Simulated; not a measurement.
# PH− (quartet): one geometry, many settings at distance P1–H2 = 2.953 Å

Aim: run PH− (quartet) at one geometry under a spread of methods and options, and see what each costs and gives.

Program: an electronic-structure code, Gaussian basis. Level of theory: the settings change from run to run. These are calculated values, not measurements.

15 further runs of the same task are left out: 14 that didn't finish, 1 set aside as unsound or not needed.

## Step 1: What is computed

The geometry derives from a PBE0/def2-TZVPD stationary point (not a proven minimum). One bond is set to the value named and the two fragments are kept rigid.

2 atoms, charge -1, spin multiplicity 4.

Atoms are counted from 1 here; the program's logs count them from 0.

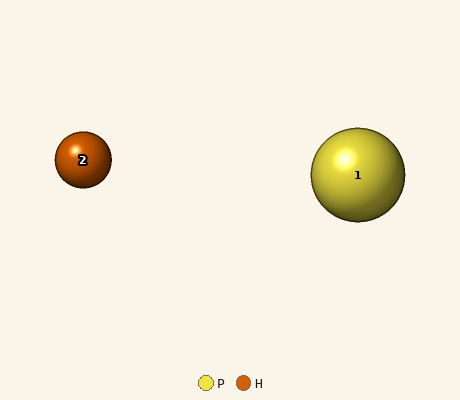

The geometry (phosphorus yellow, hydrogen orange); atoms are numbered from 1 in the order of the file.

Coordinates:

```
P     0.0000    0.0000    0.0000
H     0.0000    0.0000    2.9530
```

## Step 2: CCSD/def2-SVPD

Contents of in.yaml:

```yaml
crystal:
  periodic: [false, false, false]
  atoms:
    - {symbol: P, position_ang: [0.000000, 0.000000, 0.000000]}
    - {symbol: H, position_ang: [0.000000, 0.000000, 2.953000]}
basis:
  gaussian: {orbitals: def2-SVPD}
total_charge: -1
magnetization: {spin_polarized: true, initial_magnetization: 3}
hamiltonian: {xc: {name: PBE}}
correlation: {method: ccsd, electrons: valence}
```

Launch:

```console
$ dft run in.yaml --threads 1 --pin off --events-out ev --progress --plain --max-ram 2393MiB
```

Output, cut to the lines that bear on the results:

```text
Functional definition: PBE
  name "PBE"
  cite "Perdew, Burke & Ernzerhof, Phys. Rev. Lett. 77, 3865 (1996) doi:10.1103/PhysRevLett.77.3865"
  parent pbe
[...]
294 factors; integrals over basis functions are off by at most 7.1e-4 eV
[...]
mean field -9293.48078072 eV, -341.5291193441 hartree, gradient 3.7e-6 eV, S^2 3.753984; 8 other end points of the search recorded, 0 dependent functions left out
5 core orbitals not correlated: weight in the atoms' cores, before any rotation towards them, 1.000 or more for the frozen orbitals, at most 0.000 for the correlated occupied ones
reference -9280.77574582 eV, -341.0622179230 hartree; 5, 2 occupied and 22, 25 virtual orbitals, 294 factors
second order -2.77318312 eV of doubles, -0.14544472 eV of singles
cycle   1  -3.27273821 eV  change   -5.9e-1 eV  update   6.4e-2
[...]
cycle  14  -3.53512315 eV  change    8.4e-7 eV  update   1.2e-6
WARN: these amplitudes may be one of several solutions (largest doubles amplitude 0.05, level shift 2.02 eV)
Total energy: -9284.31086897 eV, -341.1921313027 hartree
```

It took 1.7 s on 1 thread of Arm Neoverse V2, shared host.

From the report: ⟨S²⟩ of the determinant 3.754 (pure quartet: 3.75); correlation -3.5351 eV; T1 0.031; largest double amplitude 0.05. The orbitals are Kohn-Sham ones, so correlation energy and T1 don't compare with those on Hartree-Fock orbitals. The report flags that the cluster equations may have other roots.

## Step 3: BCCD(T) on ROHF/def2-SVP

Contents of in.yaml:

```yaml
crystal:
  periodic: [false, false, false]
  atoms:
    - {symbol: P, position_ang: [0.000000, 0.000000, 0.000000]}
    - {symbol: H, position_ang: [0.000000, 0.000000, 2.953000]}
basis:
  gaussian: {orbitals: def2-SVP}
total_charge: -1
magnetization: {spin_polarized: false, initial_magnetization: 3}
hamiltonian: {pseudopotentials: {relativity: scalar}}
correlation: {method: bccd_t, electrons: valence}
```

The command is unchanged.

Output, cut to the lines that bear on the results:

```text
Functional definition: HF
  name "HF"
  cite "Fock, Z. Phys. 61, 126 (1930) doi:10.1007/BF01340294"
  parent pbe
[...]
212 factors; integrals over basis functions are off by at most 2.9e-4 eV
[...]
mean field -9300.70892498 eV, -341.7947487459 hartree, gradient 2.7e-6 eV, S^2 3.750000; 8 other end points of the search recorded, 0 dependent functions left out
[...]
determinant -9300.70892498 eV, -341.7947487459 hartree, with singles and doubles -9303.64200612 eV, -341.9025374898 hartree
determinant -9300.07624512 eV, -341.7714981901 hartree, with singles and doubles -9302.58718813 eV, -341.8637736439 hartree
determinant -9298.50835913 eV, -341.7138794427 hartree, with singles and doubles -9301.62546837 eV, -341.8284310944 hartree
5 core orbitals not correlated: weight in the atoms' cores, before any rotation towards them, 1.000 or more for the frozen orbitals, at most 0.000 for the correlated occupied ones
reference -9300.70892498 eV, -341.7947487459 hartree; 5, 2 occupied and 13, 16 virtual orbitals, 212 factors
second order -2.25340164 eV of doubles, -0.05397197 eV of singles
cycle   1  -2.74734190 eV  change   -4.7e-1 eV  update   6.3e-2
[...]
cycle  11  -2.92482777 eV  change   -8.6e-6 eV  update   3.9e-6
perturbative correction -0.05042999 eV, -0.0018532680 hartree
WARN: these amplitudes may be one of several solutions (largest doubles amplitude 0.07, level shift 0.36 eV)
Total energy: -9303.68418274 eV, -341.9040874519 hartree
Relativity: scalar
```

Run time: 0.54 s. Hardware: 1 thread of Arm Neoverse V2, shared host.

From the report: correlation -2.9753 eV; largest double amplitude 0.07. The report flags that the cluster equations may have other roots.

## Step 4: CASSCF(5,8)/aug-cc-pVDZ

Contents of in.yaml:

```yaml
crystal:
  periodic: [false, false, false]
  atoms:
    - {symbol: P, position_ang: [0.000000, 0.000000, 0.000000]}
    - {symbol: H, position_ang: [0.000000, 0.000000, 2.953000]}
basis:
  gaussian: {orbitals: aug-cc-pVDZ}
total_charge: -1
magnetization: {spin_polarized: false, initial_magnetization: 3}
correlation: {active_space: {window: {electrons: 5, orbitals: 8}, states: [{multiplicity: 4, weights: [1, 0.5, 0.5, 1]}, {multiplicity: 6, weights: [1]}]}}
accuracy: high
```

Same command.

Output, cut to the lines that bear on the results:

```text
Functional definition: HF
  name "HF"
  cite "Fock, Z. Phys. 61, 126 (1930) doi:10.1007/BF01340294"
  parent pbe
[...]
613 factors; integrals over basis functions are off by at most 3.2e-9 eV
[...]
mean field -9284.57281750 eV, -341.2017577338 hartree, gradient 3.0e-8 eV, S^2 3.750000; 10 other end points of the search recorded, 0 dependent functions left out
reference -9284.57281750 eV, -341.2017577338 hartree; 10, 7 occupied and 26, 29 virtual orbitals, 613 factors
state -9285.28932891 eV, -341.2280890423 hartree
state -9284.53529015 eV, -341.2003786289 hartree
state -9284.53529015 eV, -341.2003786289 hartree
state -9283.84864700 eV, -341.1751449586 hartree
state -9282.75697265 eV, -341.1350266664 hartree
Total energy: -9284.10755968 eV, -341.1846598241 hartree
```

Wall time 3.6 s (1 thread of Arm Neoverse V2, shared host).

From the report: 560 determinants; active occupations (of the averaged states) 1.24, 1.15, 1.11, 1.11, 0.34, 0.02, 0.02, 0.02.

## Step 5: MRCISD+Q(3,4)/6-31++G**

Contents of in.yaml:

```yaml
crystal:
  periodic: [false, false, false]
  atoms:
    - {symbol: P, position_ang: [0.000000, 0.000000, 0.000000]}
    - {symbol: H, position_ang: [0.000000, 0.000000, 2.953000]}
basis:
  gaussian: {orbitals: "6-31++G**"}
total_charge: -1
magnetization: {spin_polarized: false, initial_magnetization: 3}
correlation: {method: fic_mrcisd_q, electrons: outside_noble_gas, active_space: {window: {electrons: 3, orbitals: 4}}}
```

Same command.

Output, cut to the lines that bear on the results:

```text
Functional definition: HF
  name "HF"
  cite "Fock, Z. Phys. 61, 126 (1930) doi:10.1007/BF01340294"
  parent pbe
[...]
251 factors; integrals over basis functions are off by at most 3.1e-4 eV
[...]
mean field -9283.99475904 eV, -341.1805144772 hartree, gradient 3.0e-6 eV, S^2 3.750000; 8 other end points of the search recorded, 0 dependent functions left out
reference -9283.99475904 eV, -341.1805144772 hartree; 10, 7 occupied and 19, 22 virtual orbitals, 251 factors
state -9283.99475904 eV, -341.1805144772 hartree
contracted CI cycle   1: correlation 0.00000000 eV, 0.0000000000 hartree, residual 1.14e1 eV
contracted CI cycle   2: correlation -2.60522784 eV, -0.0957403572 hartree, residual 1.76e0 eV
contracted CI cycle   3: correlation -2.70285425 eV, -0.0993280616 hartree, residual 6.76e-1 eV
contracted CI cycle   4: correlation -2.72106000 eV, -0.0999971106 hartree, residual 2.79e-1 eV
[...]
contracted CI cycle   6: correlation -2.73938644 eV, -0.1006705947 hartree, residual 1.14e-1 eV
contracted CI cycle   7: correlation -2.73973893 eV, -0.1006835485 hartree, residual 4.30e-2 eV
contracted CI cycle   8: correlation -2.73978283 eV, -0.1006851619 hartree, residual 1.29e-2 eV
contracted CI cycle   9: correlation -2.73978700 eV, -0.1006853150 hartree, residual 4.50e-3 eV
contracted CI cycle  10: correlation -2.73978763 eV, -0.1006853382 hartree, residual 1.51e-3 eV
contracted CI cycle  11: correlation -2.73978770 eV, -0.1006853407 hartree, residual 4.14e-4 eV
contracted CI cycle  12: correlation -2.73978770 eV, -0.1006853409 hartree, residual 1.53e-4 eV
state -9283.80428279 eV, -341.1735146040 hartree; corrected -9286.87261568 eV, -341.2862737578 hartree
state -9283.99475904 eV, -341.1805144772 hartree; corrected -9286.97786206 eV, -341.2901414910 hartree
WARN: 1 active orbitals are nearly empty or full. The corrections depend on them more than the energy does, and are more stable in an active space without them
Total energy: -9286.97786206 eV, -341.2901414910 hartree
```

It took 1 s on 1 thread of Arm Neoverse V2, shared host.

From the report: 2 determinants; active occupations 1.00, 1.00, 1.00, 0.00. The report marks this result as in doubt.

## Step 6: CISDT/6-31++G**

in.yaml, as its differences from that of step 5:

```diff
@@ -9,2 +9,3 @@
 magnetization: {spin_polarized: false, initial_magnetization: 3}
-correlation: {method: fic_mrcisd_q, electrons: outside_noble_gas, active_space: {window: {electrons: 3, orbitals: 4}}}
+correlation: {active_space: {ras: {orbitals: [2, 3, 19], electrons: 7, max_holes: 3, max_particles: 3}, fixed_orbitals: true}}
+output: {forces: true}
```

The command is unchanged.

Output, cut to the lines that bear on the results:

```text
Functional definition: HF
  name "HF"
  cite "Fock, Z. Phys. 61, 126 (1930) doi:10.1007/BF01340294"
  parent pbe
[...]
251 factors; integrals over basis functions are off by at most 3.1e-4 eV
[...]
mean field -9283.99475904 eV, -341.1805144772 hartree, gradient 3.0e-6 eV, S^2 3.750000; 8 other end points of the search recorded, 0 dependent functions left out
reference -9283.99475904 eV, -341.1805144772 hartree; 10, 7 occupied and 19, 22 virtual orbitals, 251 factors
state -9286.93048437 eV, -341.2884003931 hartree
[...]
Total energy: -9286.93048437 eV, -341.2884003931 hartree
Atom 0 at     0.000000     0.000000     0.000000 Å, force    -0.000000    -0.000000     0.251575 eV/Å
Atom 1 at     0.000000     0.000000     2.953000 Å, force     0.000000     0.000000    -0.251575 eV/Å
Dipole moment:     0.000000     0.000000    -1.605776 e Å
```

It took 8 s on 1 thread of Arm Neoverse V2, shared host.

From the report: 72,524 determinants.

## Step 7: NEVPT2(5,4)/6-31++G**

Contents of in.yaml:

```yaml
crystal:
  periodic: [false, false, false]
  atoms:
    - {symbol: P, position_ang: [0.000000, 0.000000, 0.000000]}
    - {symbol: H, position_ang: [0.000000, 0.000000, 2.953000]}
basis:
  gaussian: {orbitals: "6-31++G**"}
total_charge: -1
magnetization: {spin_polarized: false, initial_magnetization: 3}
correlation: {method: sc_nevpt2, electrons: outside_noble_gas, active_space: {window: {electrons: 5, orbitals: 4}, states: [{multiplicity: 4, weights: [1, 1]}], root: 1}}
accuracy: high
output: {forces: true}
```

Launched as before.

Output, cut to the lines that bear on the results:

```text
Functional definition: HF
  name "HF"
  cite "Fock, Z. Phys. 61, 126 (1930) doi:10.1007/BF01340294"
  parent pbe
[...]
429 factors; integrals over basis functions are off by at most 4.1e-9 eV
[...]
mean field -9283.99481596 eV, -341.1805165690 hartree, gradient 3.1e-8 eV, S^2 3.750000; 8 other end points of the search recorded, 0 dependent functions left out
reference -9283.99481596 eV, -341.1805165690 hartree; 10, 7 occupied and 19, 22 virtual orbitals, 429 factors
state -9283.72786718 eV, -341.1707063822 hartree
state -9283.52896492 eV, -341.1633968589 hartree
state -9283.72786718 eV, -341.1707063822 hartree; corrected -9285.88272897 eV, -341.2498960923 hartree
state -9283.52896492 eV, -341.1633968589 hartree; corrected -9285.50739451 eV, -341.2361028051 hartree
[...]
Total energy: -9285.50739451 eV, -341.2361028051 hartree
Atom 0 at     0.000000     0.000000     0.000000 Å, force    -0.000000    -0.000000    -0.327846 eV/Å
Atom 1 at     0.000000     0.000000     2.953000 Å, force     0.000000     0.000000     0.327846 eV/Å
Dipole moment:     0.000000    -0.000000     0.244191 e Å
```

It took 0.6 s on 1 thread of Arm Neoverse V2, shared host.

From the report: 2 determinants; active occupations (of the averaged states) 1.50, 1.50, 1.00, 1.00.

## Step 8: HF/x2c-TZVPPall

Contents of in.yaml:

```yaml
crystal:
  periodic: [false, false, false]
  atoms:
    - {symbol: P, position_ang: [0.000000, 0.000000, 0.000000]}
    - {symbol: H, position_ang: [0.000000, 0.000000, 2.953000]}
basis:
  gaussian: {orbitals: x2c-TZVPPall}
total_charge: -1
magnetization: {spin_polarized: false, initial_magnetization: 3}
hamiltonian: {xc: hf}
accuracy: high
output: {orbitals: {seedname: orbitals}}
```

Launched as before.

Output:

```text
Functional definition: HF
  name "HF"
  cite "Fock, Z. Phys. 61, 126 (1930) doi:10.1007/BF01340294"
  parent pbe
  exchange = exact_x
  correlation = 0
623 factors; integrals over basis functions are off by at most 3.5e-9 eV
mean field evaluation 1: about -9304.5933 eV, gradient 1.5e1 eV
mean field evaluation 2: about -9304.6216 eV, gradient 1.4e1 eV
mean field evaluation 4: about -9306.3268 eV, gradient 2.1e0 eV
mean field evaluation 8: about -9306.3905 eV, gradient 5.6e-1 eV
mean field evaluation 16: about -9306.4422 eV, gradient 3.0e-3 eV
mean field evaluation 32: about -9306.2795 eV, gradient 3.2e0 eV
mean field evaluation 64: about -9306.1069 eV, gradient 4.7e0 eV
mean field evaluation 96: about -9304.9063 eV, gradient 9.8e0 eV
mean field evaluation 128: about -9306.3352 eV, gradient 7.2e-2 eV
mean field -9306.44216494 eV, -342.0054414284 hartree, gradient 5.5e-8 eV, S^2 3.750000; 4 other end points of the search recorded, 0 dependent functions left out
reference -9306.44216494 eV, -342.0054414284 hartree; 10, 7 occupied and 46, 49 virtual orbitals, 623 factors
Total energy: -9306.44216494 eV, -342.0054414284 hartree
Relativity: scalar
```

Run time: 0.72 s. Hardware: 1 thread of Arm Neoverse V2, shared host.

## Step 9: MRCISD+Q(relaxed)(3,7)/aug-cc-pVDZ

Contents of in.yaml:

```yaml
crystal:
  periodic: [false, false, false]
  atoms:
    - {symbol: P, position_ang: [0.000000, 0.000000, 0.000000]}
    - {symbol: H, position_ang: [0.000000, 0.000000, 2.953000]}
basis:
  gaussian: {orbitals: aug-cc-pVDZ}
total_charge: -1
magnetization: {spin_polarized: false, initial_magnetization: 3}
correlation: {method: fic_mrcisd_q_relaxed, electrons: outside_noble_gas, active_space: {window: {electrons: 3, orbitals: 7}}}
accuracy: high
scf: {lower_state_search: light}
```

The command is unchanged.

Output, cut to the lines that bear on the results:

```text
Functional definition: HF
  name "HF"
  cite "Fock, Z. Phys. 61, 126 (1930) doi:10.1007/BF01340294"
  parent pbe
[...]
613 factors; integrals over basis functions are off by at most 3.2e-9 eV
[...]
mean field -9284.57281750 eV, -341.2017577338 hartree, gradient 3.0e-8 eV, S^2 3.750000; 10 other end points of the search recorded, 0 dependent functions left out
reference -9284.57281750 eV, -341.2017577338 hartree; 10, 7 occupied and 26, 29 virtual orbitals, 613 factors
state -9284.87506334 eV, -341.2128650632 hartree
contracted CI cycle   1: correlation 0.00000000 eV, 0.0000000000 hartree, residual 1.09e1 eV
contracted CI cycle   2: correlation -2.89308420 eV, -0.1063188834 hartree, residual 2.46e0 eV
contracted CI cycle   3: correlation -3.05686346 eV, -0.1123376603 hartree, residual 9.39e-1 eV
[...]
contracted CI cycle  16: correlation -3.22030740 eV, -0.1183441140 hartree, residual 2.12e-5 eV
contracted CI cycle  17: correlation -3.22030740 eV, -0.1183441140 hartree, residual 8.47e-6 eV
contracted CI cycle  18: correlation -3.22030740 eV, -0.1183441140 hartree, residual 3.39e-6 eV
contracted CI cycle  19: correlation -3.22030740 eV, -0.1183441140 hartree, residual 1.26e-6 eV
contracted CI cycle  20: correlation -3.22030740 eV, -0.1183441140 hartree, residual 4.46e-7 eV
contracted CI cycle  21: correlation -3.22030740 eV, -0.1183441140 hartree, residual 1.97e-7 eV
contracted CI cycle  22: correlation -3.22030740 eV, -0.1183441140 hartree, residual 9.88e-8 eV
contracted CI cycle  23: correlation -3.22030740 eV, -0.1183441140 hartree, residual 4.89e-8 eV
state -9284.56375744 eV, -341.2014247826 hartree; corrected -9288.26021752 eV, -341.3372671849 hartree
state -9284.87506334 eV, -341.2128650632 hartree; corrected -9288.33644585 eV, -341.3400685245 hartree
Total energy: -9288.33644585 eV, -341.3400685245 hartree
```

Run time: 8 s. Hardware: 1 thread of Arm Neoverse V2, shared host.

From the report: 11 determinants; active occupations 1.00, 0.99, 0.99, 0.01, 0.01, 0.00, 0.00.

## Step 10: MP2 on UHF/6-31G*

Contents of in.yaml:

```yaml
crystal:
  periodic: [false, false, false]
  atoms:
    - {symbol: P, position_ang: [0.000000, 0.000000, 0.000000]}
    - {symbol: H, position_ang: [0.000000, 0.000000, 2.953000]}
basis:
  gaussian: {orbitals: "6-31G*"}
total_charge: -1
magnetization: {spin_polarized: true, initial_magnetization: 3}
correlation: {method: mp2, electrons: outside_noble_gas}
output: {forces: true}
```

Launched as before.

Output, cut to the lines that bear on the results:

```text
Functional definition: HF
  name "HF"
  cite "Fock, Z. Phys. 61, 126 (1930) doi:10.1007/BF01340294"
  parent pbe
[...]
200 factors; integrals over basis functions are off by at most 6.9e-5 eV
[...]
mean field -9283.50088851 eV, -341.1623650700 hartree, gradient 1.0e-6 eV, S^2 3.765196; 9 other end points of the search recorded, 0 dependent functions left out
5 core orbitals not correlated: weight in the atoms' cores, before any rotation towards them, 1.000 or more for the frozen orbitals, at most 0.000 for the correlated occupied ones
reference -9283.50088851 eV, -341.1623650700 hartree; 5, 2 occupied and 11, 14 virtual orbitals, 200 factors
second order -1.89843339 eV of doubles, -0.00000000 eV of singles
[...]
Total energy: -9285.39932191 eV, -341.2321312103 hartree
Atom 0 at     0.000000     0.000000     0.000000 Å, force     0.000000     0.000000     0.310651 eV/Å
Atom 1 at     0.000000     0.000000     2.953000 Å, force    -0.000000     0.000000    -0.310651 eV/Å
Dipole moment:     0.000000     0.000000    -0.489989 e Å
```

Wall time 0.18 s (1 thread of Arm Neoverse V2, shared host).

From the report: ⟨S²⟩ of the determinant 3.765 (pure quartet: 3.75).

## Step 11: The runs in one table

Where basis and cores are those of an earlier FCI/6-31++G** run (-9286.9843 eV), and the state is the same kind, the miss against it is given. † marks a result that the program doubts.

| level | correlated | functions | energy (eV) | from FCI (meV) | time |
| --- | --- | --- | --- | --- | --- |
| CCSD/def2-SVPD (on PBE orbitals) † | valence | 32 | -9284.3109 |  | 1.7 s |
| BCCD(T) on ROHF/def2-SVP (relativity set) † | valence | 23 | -9303.6842 |  | 0.54 s |
| CASSCF(5,8)/aug-cc-pVDZ (mean of several states) |  | 36 | -9284.1076 |  | 3.6 s |
| MRCISD+Q(3,4)/6-31++G** † | outside noble gas | 29 | -9286.9779 | 6.5 | 1 s |
| CISDT/6-31++G** | outside noble gas | 29 | -9286.9305 | 53.9 | 8 s |
| NEVPT2(5,4)/6-31++G** (excited root 1 of an average) | outside noble gas | 29 | -9285.5074 |  | 0.6 s |
| HF/x2c-TZVPPall |  | 56 | -9306.4422 |  | 0.72 s |
| MRCISD+Q(relaxed)(3,7)/aug-cc-pVDZ | outside noble gas | 36 | -9288.3364 |  | 8 s |
| MP2 on UHF/6-31G* | outside noble gas | 21 | -9285.3993 |  | 0.18 s |

## Step 12: Summary of results

| quantity | value |
| --- | --- |
| runs | 9 |
| quickest | MP2 on UHF/6-31G*, 0.18 s |
| slowest | CISDT/6-31++G**, 8 s |

In words: Total energies in different bases, with other cores or another treatment of relativity can't be set against each other. CISDT/6-31++G** took 45 times as long as MP2 on UHF/6-31G*; the jobs differ in more than the method. Among the correlated runs with a miss given, it spans +6 to +54 meV.
